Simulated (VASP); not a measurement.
# A VASP study of FeS2 (Marcasite) (LDA + U): structure first, properties next, part 3 of 12

Aim: relax FeS2 (Marcasite) with LDA + U, compute its properties on that cell and hold them against experiment. The start is a cell from a database of measured crystal structures.

VASP 6.6.1, plane waves and PAW; the level of theory is named at each step.

So far. Step 2 (Magnetic order: ferromagnetic): The run ends ferromagnetic with a largest moment of 1.81 μB, and the mesh shows no gap. Step 3 (Magnetic order: antiferromagnetic within the cell): The energy lies +6.1 meV an atom from the first pattern. The run ends antiferromagnetic with a largest moment of 1.84 μB, and the mesh shows no gap.

The database entry behind the starting cell differs from later determinations by our own check (an axis about 0.6 % short against later determinations), so it need not match the best structure at ambient conditions.

**4. Magnetic order: antiferromagnetic, q = (0, 0, 1/2)**

Level of this step: LDA, DFT+U (Fe d 4 eV), spin-polarised from an antiferromagnetic start; plane waves and PAW (Fe, S) (VASP).

System of this step: FeS2 (Marcasite). It takes space group Pnnm (No. 58, orthorhombic). The conventional cell has a = 4.440 Å, b = 5.390 Å, c = 3.370 Å, α = 90.00°, β = 90.00°, γ = 90.00°. Nearest to Fe lie 6 S at 2.21 to 2.24 Å. Nearest to S lie 3 Fe at 2.21 to 2.24 Å and 1 S at 2.25 Å. Farther neighbours and most contacts between anions are not listed.

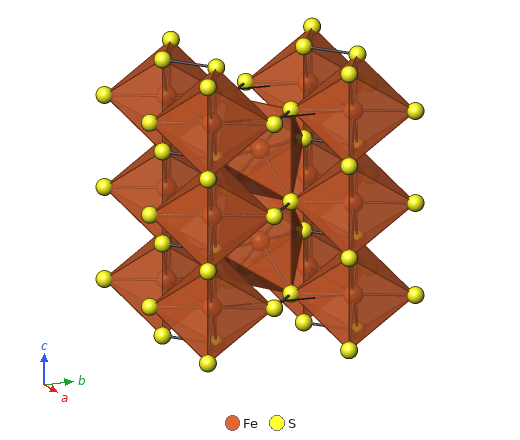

The cell of this step (iron orange, sulfur yellow). Some periodic images of atoms are drawn too.

Next, a pattern with opposite moments, which needs a doubled cell; q is given in the reciprocal vectors of the primitive cell.

Input file INCAR:

```
SYSTEM = FeS2
PREC = Accurate
ENCUT = 400
EDIFF = 1E-06
NELM = 100
ISMEAR = 0
SIGMA = 0.05
LREAL = .FALSE.
ALGO = Normal
GGA = CA
NBANDS = 58
ISPIN = 2
MAGMOM = 3 -3 3 -3 0 0 0 0 0 0 0 0
LDAU = .TRUE.
LDAUTYPE = 2
LDAUL = 2 -1
LDAUU = 4 0
LDAUJ = 0 0
LDAUPRINT = 1
LASPH = .TRUE.
LMAXMIX = 4
LORBIT = 11
LWAVE = .FALSE.
LCHARG = .FALSE.
KPAR = 8
ISIF = 2
```

Input file POSCAR:

```
FeS2
1.0
    4.4400000000      0.0000000000      0.0000000000
    0.0000000000      5.3900000000      0.0000000000
    0.0000000000      0.0000000000      6.7400000000
Fe S
4 8
Direct
    0.0000000000      0.0000000000      0.0000000000
    0.0000000000      0.0000000000      0.5000000000
    0.5000000000      0.5000000000      0.2500000000
    0.5000000000      0.5000000000      0.7500000000
    0.2030000000      0.3750000000      0.0000000000
    0.2030000000      0.3750000000      0.5000000000
    0.2970000000      0.8750000000      0.2500000000
    0.2970000000      0.8750000000      0.7500000000
    0.7970000000      0.6250000000      0.0000000000
    0.7970000000      0.6250000000      0.5000000000
    0.7030000000      0.1250000000      0.2500000000
    0.7030000000      0.1250000000      0.7500000000
```

Input file KPOINTS:

```
Automatic mesh
0
Gamma
5 4 4
0 0 0
```

The projector-augmented-wave data sets are Fe and S (LDA family, release 64).

Launch:

```sh
mpirun -np 8 vasp_std
```

Output:

```text
[banner, memory and clock lines left out]
running    8 mpi-ranks, on    1 nodes
 distrk:  each k-point on    1 cores,    8 groups
 distr:  one band on    1 cores,    1 groups

 POSCAR found type information on POSCAR FeS
 POSCAR found :  2 types and      12 ions
 [... a notice as in an earlier step ...]

 LDA part: xc-table for (Slater(with rela. corr.)+CA(PZ))
 , standard interpolation
 POSCAR, INCAR and KPOINTS ok, starting setup
 FFT: planning ... GRIDC
 FFT: planning ... GRID_SOFT
 FFT: planning ... GRID
 WAVECAR not read
 entering main loop
       N       E                     dE             d eps       ncg     rms          rms(c)
DAV:   1     0.708546897952E+03    0.70855E+03   -0.27849E+04  6272   0.119E+03
DAV:   2     0.324479288415E+02   -0.67610E+03   -0.63723E+03  6312   0.337E+02
DAV:   3    -0.638582797361E+02   -0.96306E+02   -0.86988E+02  7782   0.140E+02
DAV:   4    -0.707402241228E+02   -0.68819E+01   -0.67183E+01  8248   0.403E+01
DAV:   5    -0.710362536633E+02   -0.29603E+00   -0.29559E+00  9656   0.855E+00    0.467E+01
DAV:   6    -0.830356925681E+02   -0.11999E+02   -0.75927E+01  8380   0.139E+02    0.534E+01
DAV:   7    -0.650914096954E+02    0.17944E+02   -0.51031E+01  7698   0.132E+02    0.186E+01
DAV:   8    -0.663781065563E+02   -0.12867E+01   -0.10647E+01  9016   0.146E+01    0.966E+00
DAV:   9    -0.670799547705E+02   -0.70185E+00   -0.12542E+00  9286   0.125E+01    0.736E+00
DAV:  10    -0.680271366475E+02   -0.94718E+00   -0.66951E-01 10608   0.970E+00    0.440E+00
DAV:  11    -0.685967818147E+02   -0.56965E+00   -0.63010E-01 10184   0.116E+01    0.249E+00
DAV:  12    -0.686779918245E+02   -0.81210E-01   -0.29537E-01  8992   0.440E+00    0.112E+00
DAV:  13    -0.686809885251E+02   -0.29967E-02   -0.43761E-02  8806   0.304E+00    0.825E-01
DAV:  14    -0.686948415496E+02   -0.13853E-01   -0.11750E-02  8904   0.893E-01    0.512E-01
DAV:  15    -0.687009423993E+02   -0.61008E-02   -0.84884E-03 10360   0.114E+00    0.200E-01
DAV:  16    -0.687015145146E+02   -0.57212E-03   -0.24991E-03  8306   0.532E-01    0.154E-01
DAV:  17    -0.687016765842E+02   -0.16207E-03   -0.30742E-04  8432   0.160E-01    0.583E-02
DAV:  18    -0.687017145284E+02   -0.37944E-04   -0.81566E-05  8918   0.104E-01    0.213E-02
DAV:  19    -0.687017192801E+02   -0.47517E-05   -0.33801E-05  7920   0.468E-02    0.102E-02
DAV:  20    -0.687017206673E+02   -0.13872E-05   -0.32369E-06  5734   0.200E-02    0.745E-03
DAV:  21    -0.687017211874E+02   -0.52009E-06   -0.11362E-06  4028   0.110E-02
   1 F= -.68701721E+02 E0= -.68701721E+02  d E =-.377689E-14  mag=     0.0000
```

Wall time 2.4 min (8 MPI ranks of AMD EPYC 7R43, shared host); peak memory 2.6 GiB.

From OUTCAR (step 4):

```text
  LATTYP: Found a simple orthorhombic cell.
 ALAT       =     4.4400000000
 B/A-ratio  =     1.2139639640
 C/A-ratio  =     1.5180180180

 Found     27 irreducible k-points:

   k-points           NKPTS =     27   k-points in BZ     NKDIM =     27   number of bands    NBANDS=     58

   dimension x,y,z NGX =    30 NGY =   36 NGZ =   48
   dimension x,y,z NGXF=    60 NGYF=   72 NGZF=   96

   ENCUT  =  400.0 eV  29.40 Ry    5.42 a.u.   7.24  8.79 10.99*2*pi/ulx,y,z

   NELECT =      80.0000    total number of electrons

atom =   1  type =  1  l = 2

 onsite density matrix

spin component  1

  0.6620  0.0000  0.1536  0.0000  0.1439
  0.0000  0.7442 -0.0000  0.1723  0.0000
  0.1536 -0.0000  0.7961 -0.0000 -0.1185
  0.0000  0.1723 -0.0000  0.4539 -0.0000
  0.1439  0.0000 -0.1185 -0.0000  0.6866

spin component  2

  0.6620  0.0000  0.1537  0.0000  0.1439
  0.0000  0.7442 -0.0000  0.1723  0.0000
  0.1537 -0.0000  0.7962 -0.0000 -0.1185
  0.0000  0.1723 -0.0000  0.4539 -0.0000
  0.1439  0.0000 -0.1185 -0.0000  0.6866

 occupancies and eigenvectors

  o =  0.3737  v =  0.0000  0.0000  0.0000  0.0000  0.0000  0.0000 -0.4217 -0.0000  0.9067 -0.0000      0.0000  0.0000  0.0000  0.0000  0.0000  0.0000  0.0000  0.0000  0.0000  0.0000
  o =  0.3737  v =  0.0000 -0.4217 -0.0000  0.9067 -0.0000  0.0000  0.0000  0.0000  0.0000  0.0000      0.0000  0.0000  0.0000  0.0000  0.0000  0.0000  0.0000  0.0000  0.0000  0.0000
  o =  0.4281  v =  0.0000  0.0000  0.0000  0.0000  0.0000  0.6651  0.0000 -0.4657  0.0000 -0.5838      0.0000  0.0000  0.0000  0.0000  0.0000  0.0000  0.0000  0.0000  0.0000  0.0000
  o =  0.4281  v = -0.6651 -0.0000  0.4656  0.0000  0.5838  0.0000  0.0000  0.0000  0.0000  0.0000      0.0000  0.0000  0.0000  0.0000  0.0000  0.0000  0.0000  0.0000  0.0000  0.0000
  o =  0.8162  v =  0.0000  0.0000  0.0000  0.0000  0.0000  0.5920 -0.0000 -0.1479 -0.0000  0.7923      0.0000  0.0000  0.0000  0.0000  0.0000  0.0000  0.0000  0.0000  0.0000  0.0000
  o =  0.8162  v =  0.5920 -0.0000 -0.1479 -0.0000  0.7923  0.0000  0.0000  0.0000  0.0000  0.0000      0.0000  0.0000  0.0000  0.0000  0.0000  0.0000  0.0000  0.0000  0.0000  0.0000
  o =  0.8243  v =  0.0000  0.0000  0.0000  0.0000  0.0000  0.0000 -0.9067  0.0000 -0.4217 -0.0000      0.0000  0.0000  0.0000  0.0000  0.0000  0.0000  0.0000  0.0000  0.0000  0.0000
  o =  0.8243  v = -0.0000 -0.9067 -0.0000 -0.4217 -0.0000  0.0000  0.0000  0.0000  0.0000  0.0000      0.0000  0.0000  0.0000  0.0000  0.0000  0.0000  0.0000  0.0000  0.0000  0.0000
  o =  0.9004  v = -0.4553  0.0000 -0.8725  0.0000  0.1773  0.0000  0.0000  0.0000  0.0000  0.0000      0.0000  0.0000  0.0000  0.0000  0.0000  0.0000  0.0000  0.0000  0.0000  0.0000
  o =  0.9004  v =  0.0000  0.0000  0.0000  0.0000  0.0000  0.4553  0.0000  0.8725  0.0000 -0.1773      0.0000  0.0000  0.0000  0.0000  0.0000  0.0000  0.0000  0.0000  0.0000  0.0000

atom =   2  type =  1  l = 2

 onsite density matrix

spin component  1

spin component  2

 occupancies and eigenvectors

  o =  0.3737  v =  0.0000  0.4217 -0.0000 -0.9067 -0.0000  0.0000  0.0000  0.0000  0.0000  0.0000      0.0000  0.0000  0.0000  0.0000  0.0000  0.0000  0.0000  0.0000  0.0000  0.0000
  o =  0.3737  v =  0.0000  0.0000  0.0000  0.0000  0.0000  0.0000  0.4217 -0.0000 -0.9067 -0.0000      0.0000  0.0000  0.0000  0.0000  0.0000  0.0000  0.0000  0.0000  0.0000  0.0000
  o =  0.4281  v =  0.6651 -0.0000 -0.4657  0.0000 -0.5838  0.0000  0.0000  0.0000  0.0000  0.0000      0.0000  0.0000  0.0000  0.0000  0.0000  0.0000  0.0000  0.0000  0.0000  0.0000
  o =  0.4281  v =  0.0000  0.0000  0.0000  0.0000  0.0000  0.6651 -0.0000 -0.4656  0.0000 -0.5838      0.0000  0.0000  0.0000  0.0000  0.0000  0.0000  0.0000  0.0000  0.0000  0.0000
  o =  0.8162  v =  0.5920 -0.0000 -0.1479 -0.0000  0.7923  0.0000  0.0000  0.0000  0.0000  0.0000      0.0000  0.0000  0.0000  0.0000  0.0000  0.0000  0.0000  0.0000  0.0000  0.0000
  o =  0.8162  v =  0.0000  0.0000  0.0000  0.0000  0.0000  0.5920 -0.0000 -0.1479 -0.0000  0.7923      0.0000  0.0000  0.0000  0.0000  0.0000  0.0000  0.0000  0.0000  0.0000  0.0000
  o =  0.8243  v =  0.0000  0.9067 -0.0000  0.4217  0.0000  0.0000  0.0000  0.0000  0.0000  0.0000      0.0000  0.0000  0.0000  0.0000  0.0000  0.0000  0.0000  0.0000  0.0000  0.0000
  o =  0.8243  v =  0.0000  0.0000  0.0000  0.0000  0.0000  0.0000  0.9067 -0.0000  0.4217  0.0000      0.0000  0.0000  0.0000  0.0000  0.0000  0.0000  0.0000  0.0000  0.0000  0.0000
  o =  0.9004  v =  0.0000  0.0000  0.0000  0.0000  0.0000  0.4553  0.0000  0.8725  0.0000 -0.1773      0.0000  0.0000  0.0000  0.0000  0.0000  0.0000  0.0000  0.0000  0.0000  0.0000
  o =  0.9004  v =  0.4553  0.0000  0.8725  0.0000 -0.1773  0.0000  0.0000  0.0000  0.0000  0.0000      0.0000  0.0000  0.0000  0.0000  0.0000  0.0000  0.0000  0.0000  0.0000  0.0000

atom =   3  type =  1  l = 2

 onsite density matrix

spin component  1

  0.6620  0.0000 -0.1536 -0.0000 -0.1439
  0.0000  0.7442  0.0000 -0.1723 -0.0000
 -0.1536  0.0000  0.7961 -0.0000 -0.1185
 -0.0000 -0.1723 -0.0000  0.4539  0.0000
 -0.1439 -0.0000 -0.1185  0.0000  0.6866

spin component  2

  0.6620  0.0000 -0.1537 -0.0000 -0.1439
  0.0000  0.7442  0.0000 -0.1723 -0.0000
 -0.1537  0.0000  0.7962 -0.0000 -0.1185
 -0.0000 -0.1723 -0.0000  0.4539  0.0000
 -0.1439 -0.0000 -0.1185  0.0000  0.6866

[...]
o =  0.8162  v =  0.0000  0.0000  0.0000  0.0000  0.0000 -0.5920  0.0000 -0.1479 -0.0000  0.7923      0.0000  0.0000  0.0000  0.0000  0.0000  0.0000  0.0000  0.0000  0.0000  0.0000
  o =  0.8243  v =  0.0000  0.9067  0.0000 -0.4217 -0.0000  0.0000  0.0000  0.0000  0.0000  0.0000      0.0000  0.0000  0.0000  0.0000  0.0000  0.0000  0.0000  0.0000  0.0000  0.0000
  o =  0.8243  v =  0.0000  0.0000  0.0000  0.0000  0.0000  0.0000  0.9067  0.0000 -0.4217 -0.0000      0.0000  0.0000  0.0000  0.0000  0.0000  0.0000  0.0000  0.0000  0.0000  0.0000
  o =  0.9004  v =  0.0000  0.0000  0.0000  0.0000  0.0000  0.4553  0.0000 -0.8725 -0.0000  0.1773      0.0000  0.0000  0.0000  0.0000  0.0000  0.0000  0.0000  0.0000  0.0000  0.0000
  o =  0.9004  v = -0.4553  0.0000  0.8725 -0.0000 -0.1773  0.0000  0.0000  0.0000  0.0000  0.0000      0.0000  0.0000  0.0000  0.0000  0.0000  0.0000  0.0000  0.0000  0.0000  0.0000

 E-fermi :   7.7771

 spin component 1
 k-point     1 :       0.0000    0.0000    0.0000
  band No.  band energies     occupation
    ...
     36       6.2128      1.00000
     37       6.2964      1.00000
     38       6.2964      1.00000
     39       6.3726      1.00000
     40       6.8056      1.00000
     41       8.8936      0.00000
     42       9.2244      0.00000
     43       9.2957      0.00000
     44       9.2957      0.00000
     45       9.6543      0.00000
    ...

 k-point     2 :       0.2000    0.0000    0.0000
  band No.  band energies     occupation
    ...
     36       6.2999      1.00000
     37       6.2999      1.00000
     38       6.3307      1.00000
     39       6.5789      1.00000
     40       7.0168      1.00000
     41       9.1190      0.00000
     42       9.2202      0.00000
     43       9.2202      0.00000
     44       9.4784      0.00000
     45       9.4784      0.00000
    ...

 k-point     3 :       0.4000    0.0000    0.0000
  band No.  band energies     occupation
    ...
     36       6.3120      1.00000
     37       6.3506      1.00000
     38       6.3506      1.00000
     39       6.9719      1.00000
     40       7.5224      1.00000
     41       9.3608      0.00000
     42       9.3608      0.00000
     43       9.3673      0.00000
     44       9.3822      0.00000
     45       9.5083      0.00000
    ...

 k-point     4 :       0.0000    0.2500    0.0000
  band No.  band energies     occupation
    ...
     36       6.2978      1.00000
     37       6.2978      1.00000
     38       6.3973      1.00000
     39       6.5687      1.00000
     40       6.7690      1.00000
     41       8.7278      0.00000
     42       9.0125      0.00000
     43       9.0594      0.00000
     44       9.0594      0.00000
     45      10.0503      0.00000
    ...

  Total       -8.7235933     -6.9345749     -5.3734745      0.0000000      0.0000000      0.0000000
  in kB      -86.6511564    -68.8808970    -53.3745394      0.0000000      0.0000000      0.0000000
  external PRESSURE =     -69.6355309 kB  Pullay stress =       0.0000000 kB

  energy-cutoff  :      400.00
  volume of cell :      161.30
      direct lattice vectors                 reciprocal lattice vectors
     4.440000000  0.000000000  0.000000000     0.225225225  0.000000000  0.000000000
     0.000000000  5.390000000  0.000000000     0.000000000  0.185528757  0.000000000
     0.000000000  0.000000000  6.740000000     0.000000000  0.000000000  0.148367953

 POSITION                                       TOTAL-FORCE (eV/Angst)
 -----------------------------------------------------------------------------------
      0.00000      0.00000      0.00000        -0.000000     -0.000000      0.000013
      0.00000      0.00000      3.37000         0.000000     -0.000000      0.000013
      2.22000      2.69500      1.68500         0.000000     -0.000000     -0.000013
      2.22000      2.69500      5.05500         0.000000     -0.000000     -0.000013
      0.90132      2.02125      0.00000        -0.335241      0.362394      0.000140
      0.90132      2.02125      3.37000        -0.335241      0.362394      0.000140
      1.31868      4.71625      1.68500         0.335241      0.362394     -0.000140
      1.31868      4.71625      5.05500         0.335241      0.362394     -0.000140
      3.53868      3.36875      0.00000         0.335241     -0.362394      0.000140
      3.53868      3.36875      3.37000         0.335241     -0.362394      0.000140
      3.12132      0.67375      1.68500        -0.335241     -0.362394     -0.000140
      3.12132      0.67375      5.05500        -0.335241     -0.362394     -0.000140
 -----------------------------------------------------------------------------------
    total drift:                                0.000000      0.000000      0.000000

  FREE ENERGIE OF THE ION-ELECTRON SYSTEM (eV)
  ---------------------------------------------------
  free  energy   TOTEN  =       -68.7017211874 eV

  energy  without entropy=      -68.7017211874  energy(sigma->0) =      -68.70172119

 total charge
# of ion       s       p       d       tot
------------------------------------------
    1        0.440   0.661   6.645   7.747
    2        0.440   0.661   6.645   7.747
    3        0.440   0.661   6.645   7.747
    4        0.440   0.661   6.645   7.747
    5        1.343   2.305   0.000   3.648
    6        1.343   2.305   0.000   3.648
    7        1.343   2.305   0.000   3.648
    8        1.343   2.305   0.000   3.648
    9        1.343   2.305   0.000   3.648
   10        1.343   2.305   0.000   3.648
   11        1.343   2.305   0.000   3.648
   12        1.343   2.305   0.000   3.648
--------------------------------------------------
tot         12.505  21.083  26.580  60.168

 magnetization (x)
# of ion       s       p       d       tot
------------------------------------------
    1       -0.000  -0.000  -0.000  -0.000
    2        0.000   0.000   0.000   0.000
    3       -0.000  -0.000  -0.000  -0.000
    4        0.000   0.000   0.000   0.000
    5        0.000   0.000   0.000   0.000
    6       -0.000  -0.000   0.000  -0.000
    7        0.000   0.000   0.000   0.000
    8       -0.000  -0.000   0.000  -0.000
    9        0.000   0.000   0.000   0.000
   10       -0.000  -0.000   0.000  -0.000
   11        0.000   0.000   0.000   0.000
   12       -0.000  -0.000   0.000  -0.000
--------------------------------------------------
tot          0.000   0.000   0.000   0.000

[... 2 parts as in an earlier step ...]

[... 6 further parts left out ...]
```

The gap is read on the k-mesh alone, so it is an upper bound where the band edges lie off the mesh. At this level the cell is under a tension of 7.0 GPa, so at these settings it is away from equilibrium.

A gap read on the k-mesh alone can miss the band edges.

Numbers from this step:

- SCF cycles: 21
- electrons: 80
- bands: 58
- irreducible k-points: 27
- symmetry operations: 4
- free energy (TOTEN): -68.7017 eV
- Fermi energy: 7.777 eV
- pressure: -6.964 GPa
- metallic: no
- valence top at k: 0.4, 0, 0
- conduction bottom at k: 0, 0.25, 0
- least direct gap at k: 0.4, 0, 0.25
- gap on the k-mesh: 1.205 eV
- least direct gap on the k-mesh: 1.835 eV

The spin moment in the PAW sphere vanishes on all atoms.

Force by atom:

```csv
atom,x (eV/Å),y (eV/Å),z (eV/Å),size
Fe1,0.000,0.000,0.000,0.000
Fe2,0.000,0.000,0.000,0.000
Fe3,0.000,0.000,0.000,0.000
Fe4,0.000,0.000,0.000,0.000
S5,-0.335,0.362,0.000,0.494
S6,-0.335,0.362,0.000,0.494
S7,0.335,0.362,0.000,0.494
S8,0.335,0.362,0.000,0.494
S9,0.335,-0.362,0.000,0.494
S10,0.335,-0.362,0.000,0.494
S11,-0.335,-0.362,0.000,0.494
S12,-0.335,-0.362,0.000,0.494
```

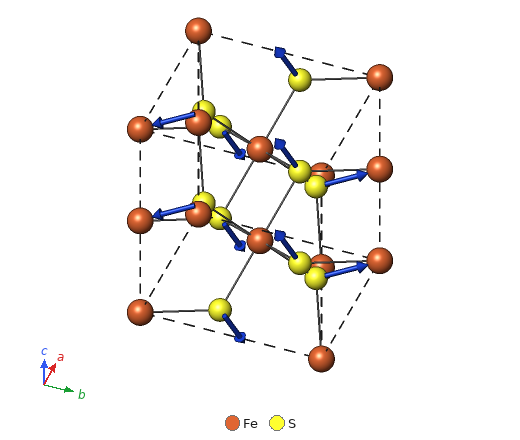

Force as arrows, the longest 0.494 eV/Å. Some periodic images of atoms are drawn too.

The energy lies -184.0 meV an atom from the first pattern. The moments fall under 0.1 μB, and the mesh shows a gap of 1.21 eV.

(Continued in part 4 of 12.)

[Lines on the potential files, build, host, timing and source positions are cut from VASP's logs without a mark.]

[Logs are printed without paths, hosts, clocks, repeated set-up lines and the standing remarks that a program may print on its own settings, such as how far it seeks lower states.]

[Hosts, paths, dates, database ids (printed as entryN), source tags and the programs' standing remarks are cut or masked in the printed files.]

[A measured line is paired with the nearest computed mode of its activity, which favours agreement.]

[In band tables of VASP the shares of atoms and orbitals are scaled to a sum of 1 inside the atoms' spheres.]
